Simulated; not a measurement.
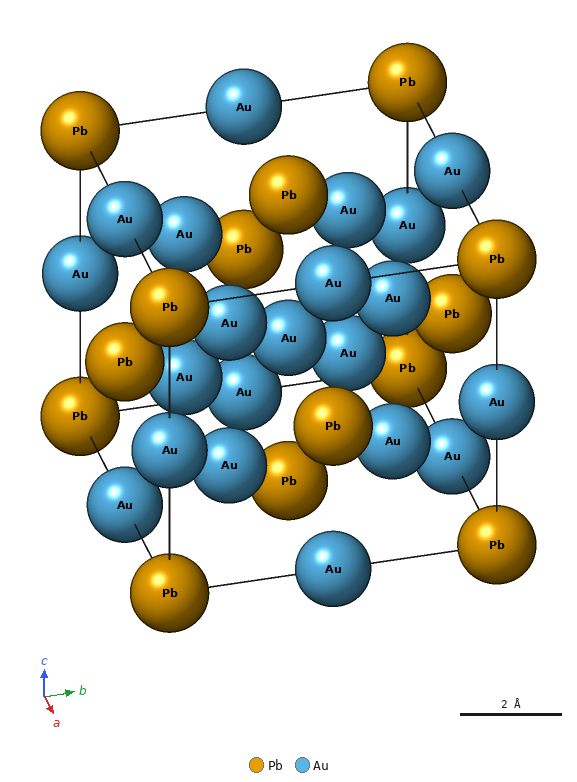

**Figure 1.** The input geometry (spheres-only view of the cell 4 times as large as that of the calculation, set on its symmetry axes, seen at an oblique angle).

# Run report: PbAu₃, single-point calculation

The run: single-point calculation of PbAu₃ (Fm-3m, 4 atoms in the cell). Method and program: DFT, PBEsol, plane waves, PAW, Ueff = 1 eV on Au d, no spin polarisation.

The structure was made by swapping elements on the sites of another compound; it need not be a known phase.

**The input**
```yaml
crystal:
  lattice:
    - [0.0, 3.3634026741, 3.3634026741]
    - [3.3634026741, 0.0, 3.3634026741]
    - [3.3634026741, 3.3634026741, 0.0]
  atoms:
    - { symbol: Pb, position: [0.0, 0.0, 0.0] }
    - { symbol: Au, position: [0.25, 0.25, 0.25] }
    - { symbol: Au, position: [0.75, 0.75, 0.75] }
    - { symbol: Au, position: [0.5, 0.5, 0.5] }
basis:
  ecutwfc: 420
kpoints:
  mp_grid: { grid: [12, 12, 12] }
hamiltonian:
  xc: pbesol
  hubbard: { sites: [{ species: Au, l: d, u_eff: 1.0 }], double_counting: amf }
scf:
  occupations: { method: gaussian, width: 0.1 }
output:
  forces: true
  eigenvalues: true
  stress: true
```

Command:
```bash
dft run input.yaml --threads 1 --pin off --max-ram 1331MiB --backend cpu --events-out ev --progress --plain --runs-dir out
```

**Log**
```
Pb: projections on atomic orbitals take those of the free atom [Xe 4f14] 5d10 6s2 6p2, of charge +0.00 (hamiltonian.pseudopotentials.projection_atoms); the dataset's partial waves leave at most 2.1e-5 of an orbital's norm unspanned inside its sphere
Au: projections on atomic orbitals take those of the free atom [Kr 4d10 4f14] 5s2 5p6 5d10 6s1, of charge +0.00 (hamiltonian.pseudopotentials.projection_atoms); the dataset's partial waves leave at most 9.9e-5 of an orbital's norm unspanned inside its sphere
Engine: dft, x86_64-unknown-linux-gnu
Pseudopotentials: kind: paw
Pseudopotential: Pb, paw, valence charge 14, recommended cutoff 420 eV (normal), Pb.paw
Pseudopotential: Au, paw, valence charge 19, recommended cutoff 420 eV (normal), Au.paw
Functional definition: PBEsol
  exchange = pbesol_x
  correlation = pbesol_c
Crystal: 4 atoms, lattice volume = 76.097 Å³
Basis set: ecut = 420 eV, 1459 PW (Γ), exchange–correlation on 64×64×64 points (8 copies of the dense FFT grid, shifted against one another)
Bands: 43, of which v1, the nominal top of the filled ones, is band 36 counted from 1 (35 counted from 0)
Symmetry: 48 space group operations
Space group: Fm-3m (ITA 225), of the structure as read, at distance tolerance 4.2e-5 Å
k-points: 72 of 1728
Non-local potential: Pb, projectors of the file, l = 0: 2, l = 1: 2, l = 2: 2, l = 3: 2
Non-local potential: Au, projectors of the file, l = 0: 3, l = 1: 2, l = 2: 2, l = 3: 1
PAW form: soft (Blöchl's): semilocal exchange-correlation on the pseudo side does not see the compensation charge
PAW frozen core: Pb, regenerated for the run's functional, and the local potential with it (the file was generated under x = pbe(κ = 0.804, μ = 0.2195149727645171), c = pbe(β = 0.06672455060314922))
PAW frozen core: Au, regenerated for the run's functional, and the local potential with it (the file was generated under x = pbe(κ = 0.804, μ = 0.2195149727645171), c = pbe(β = 0.06672455060314922))
PAW one-centre angular grid: Pb, 590 points (default); XC on 64 Gauss nodes
PAW one-centre angular grid: Au, 590 points (default); XC on 64 Gauss nodes
Initial density: superposition of atomic densities (chi_scale 0.1, normalization cell, long waves kept (reshape's long-wave potential 0.00 eV rms))
Initial wavefunctions: pseudopotential atomic-orbital guess
Functional: x = pbesol(κ = 0.804, μ = 0.12345679012345678), c = pbesol(β = 0.046)
SCF iter   1: F=—  HF=-50777.703518 eV  |F-HF|=—  |Δ(HF+E_count)|=         —  Δρ=7.81e-2  dr2=6.26e0  ethr=3.10e-3  ⟨swp⟩=7.6  Hψ=11787  notcnv=0  defer=8
preconditioner: auto → Kerker (q_TF=auto, 2.697 Å⁻¹)  [metal: Δε(μ)=0.054 eV  Ē_g=12.088 eV  σ=0.100 eV  W_gap=0.29  n_scr=26 (ndim 8)  ℏωp=29.2 eV  f_vac=0.000  D(μ)=0.64/eV (n_scr^D=0)]
SCF iter   2: F=—  HF=-50776.226405 eV  |F-HF|=—  |Δ(HF+E_count)|=    1.48e0  Δρ=2.85e-2  dr2=8.59e-1  ethr=3.10e-3  ⟨swp⟩=2.2  Hψ=5181  notcnv=0  defer=149
SCF iter   3: F=—  HF=-50775.996899 eV  |F-HF|=—  |Δ(HF+E_count)|=   2.30e-1  Δρ=8.71e-3  dr2=4.92e-2  ethr=1.21e-3  ⟨swp⟩=2.4  Hψ=4570  notcnv=0  defer=149
SCF iter   4: F=—  HF=-50775.994301 eV  |F-HF|=—  |Δ(HF+E_count)|=   2.60e-3  Δρ=1.57e-3  dr2=1.31e-3  ethr=6.93e-5  ⟨swp⟩=2.5  Hψ=6151  notcnv=0  defer=146
SCF iter   5: F=—  HF=-50775.994090 eV  |F-HF|=—  |Δ(HF+E_count)|=   2.11e-4  Δρ=4.09e-4  dr2=2.44e-4  ethr=1.84e-6  ⟨swp⟩=2.3  Hψ=5160  notcnv=0  defer=146
SCF iter   6: F=—  HF=-50775.994039 eV  |F-HF|=—  |Δ(HF+E_count)|=   5.13e-5  Δρ=1.55e-4  dr2=3.14e-5  ethr=3.44e-7  ⟨swp⟩=2.0  Hψ=3543  notcnv=0  defer=146
SCF iter   7: F=—  HF=-50775.994037 eV  |F-HF|=—  |Δ(HF+E_count)|=   1.78e-6  Δρ=3.59e-5  dr2=1.11e-6  ethr=4.42e-8  ⟨swp⟩=2.1  Hψ=4212  notcnv=0  defer=146
SCF iter   8: F=-50775.994037 eV  HF=-50775.994037 eV  |F-HF|=1.39e-8  |Δ(HF+E_count)|=   1.66e-7  Δρ=8.89e-6  dr2=5.24e-8  ethr=1.41e-10  ⟨swp⟩=11.4  Hψ=16416  notcnv=0
SCF 1 converged in 8 iterations: F = -50775.994037 eV  dr2 = 5.24e-8
  greatest PAW one-centre occupation: 1.001 electrons in one spin orbital (limit 2), on the Au atom at site 3 (counted from 0), in its partial waves of l = 0
```

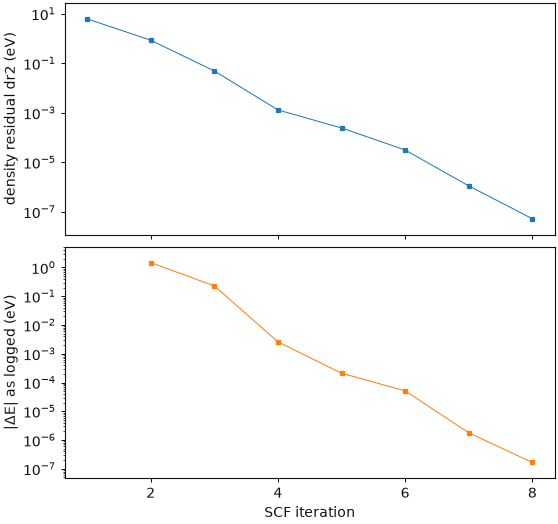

**Figure 2.** Convergence of the self-consistent field: density residual dr2 and size of the energy change against the SCF iteration. The residual falls at every step.

```
SCF converged after 8 iterations
Free energy (F): -50775.994037 eV
Harris-Foulkes:  -50775.994037 eV  (|F-HF|=1.39e-8)
Internal energy: -50775.991092 eV  (E = F + TS)
E sigma→0 (E₀):  -50775.992564 eV
Entropy (-TS):   -0.002945 eV (-0.736 meV/atom)
Fermi energy:    18.432900 eV
--- Per-component energies (eV) ---
  E_band       = -695.213366
  E_kinetic    = 2108.623556
  E_local      = -6446.856939  (includes V_loc(G=0)·N_el)
  E_nonlocal   = 584.490452
  E_hartree    = 2723.612904
  E_xc         = -900.349646
  E_vxc        = -958.716189  (∫ρ·V_xc dr)
  E_hubbard    = -0.002592  (on-site DFT+U / exact-exchange correction)
  E_vhub       = -0.005185  (the Hubbard potential's part of the band-sum identity)
  E_paw        = -38954.815696  (= ΣΔE_a)
  E_vpaw       = -1429.964927  (= ΣTr[D̂ρ^β])
  E_aug_tail   = 0.004189  (compensation charges beyond the density's cutoff)
  E_ewald      = -9891.687875
  E_core_change = 0.990554  (= ΣΔE_core)
  E_smearing   = -0.002945  (= −TS)
  E_closure    = 0.000000  (closes the sum)
  Σ components = -50775.994037   (vs F -50775.994037, Δ=0.00e0)
DFT+U double counting: amf (around mean field; hamiltonian.hubbard.double_counting)
--- Forces (eV/Å), atoms counted from 1 ---
  atom   1  Pb    -0.00000000     0.00000000     0.00000000
  atom   2  Au     0.00000000    -0.00000000     0.00000000
  atom   3  Au     0.00000000     0.00000000    -0.00000000
  atom   4  Au     0.00000000    -0.00000000    -0.00000000
  max |Σ_I F_I| component: 2.31e-18 eV/Å
--- Stress (GPa, compression-positive) ---
        3.807762       0.000000      -0.000000
        0.000000       3.807762       0.000000
        0.000000      -0.000000       3.807762
  P = ⅓ Tr σ = 3.8078 GPa (38.078 kbar)
--- Band table (eV; the first three rows and the last of 72) ---
  k-point 0: bands = ["-87.3984", "-87.3974", "-87.2057", "-38.8108", "-38.8108", "-38.8108", "-38.8046", "-38.8046", "-38.8046", "-38.6014", "-38.6014", "-38.6014", "1.4568", "1.4568", "1.4568", "1.5083", "1.5083", "6.7909", "12.4539", "12.4539", "12.4887", "12.4887", "12.4887", "13.3248", "13.3248", "13.3248", "15.1548", "15.1548", "15.1548", "15.1732", "15.1732", "15.1859", "15.1859", "16.0897", "19.8398", "21.1466", "21.1466", "21.1466", "22.8186", "22.8186", "22.8186", "23.7817", "23.7817"]
  k-point 1: bands = ["-87.3984", "-87.3974", "-87.2057", "-38.8121", "-38.8110", "-38.8110", "-38.8045", "-38.8045", "-38.8030", "-38.6017", "-38.6013", "-38.6013", "1.4557", "1.4572", "1.4572", "1.5092", "1.5092", "6.8647", "12.3612", "12.3612", "12.3636", "12.6266", "12.6266", "13.3212", "13.3212", "13.3571", "14.9838", "15.0142", "15.0142", "15.1607", "15.1607", "15.2765", "15.2765", "16.2266", "19.6927", "20.9724", "21.0928", "21.0928", "22.2096", "22.6573", "22.6573", "24.0652", "24.0652"]
  k-point 2: bands = ["-87.3983", "-87.3975", "-87.2057", "-38.8138", "-38.8117", "-38.8117", "-38.8042", "-38.8042", "-38.8007", "-38.6024", "-38.6009", "-38.6009", "1.4527", "1.4581", "1.4581", "1.5117", "1.5117", "7.0800", "12.0973", "12.3138", "12.3138", "12.7892", "12.7892", "13.3265", "13.3265", "13.3586", "14.5604", "14.8123", "14.8123", "15.1300", "15.1300", "15.3318", "15.3318", "16.5772", "19.0505", "20.9660", "20.9660", "20.9763", "21.5373", "22.3793", "22.3793", "24.6838", "24.6838"]
  k-point 71: bands = ["-87.3979", "-87.3979", "-87.2058", "-38.8256", "-38.8127", "-38.8105", "-38.8105", "-38.7946", "-38.7945", "-38.6029", "-38.6029", "-38.5968", "1.4457", "1.4457", "1.4695", "1.5090", "1.5290", "8.7064", "11.7453", "11.7453", "12.3352", "13.0202", "13.3939", "13.4556", "13.4556", "13.6940", "13.6940", "14.3974", "14.4689", "14.7425", "15.1469", "15.1469", "15.3648", "15.7421", "15.8208", "15.8208", "21.6404", "22.5379", "22.7047", "22.7047", "27.7569", "27.7569", "28.8429"]
Occupation matrices written to [file]
```

**Results in brief**

- outcome: converged
- space group (tolerance 0.01 Å): Fm-3m (225)
- electrons treated: 71
- free energy: −50775.9940 eV
- Fermi energy: 18.433 eV
- gap on the k-point mesh: none (metallic)
- pressure: 3.81 GPa
- largest force (length of the vector): under 0.001 eV/Å
- hardware: 1 thread of an x86-64 CPU, shared host
- wall time: 36 s
- peak memory: 0.62 GiB

**Notes**

Settings chosen away from the usual ones: hamiltonian.hubbard set to {"sites": [{"species": "Au", "l": "d", "u_eff": 1.0}], "double_counting": "amf"}. Spin–orbit coupling is left out, which matters for Au and Pb.
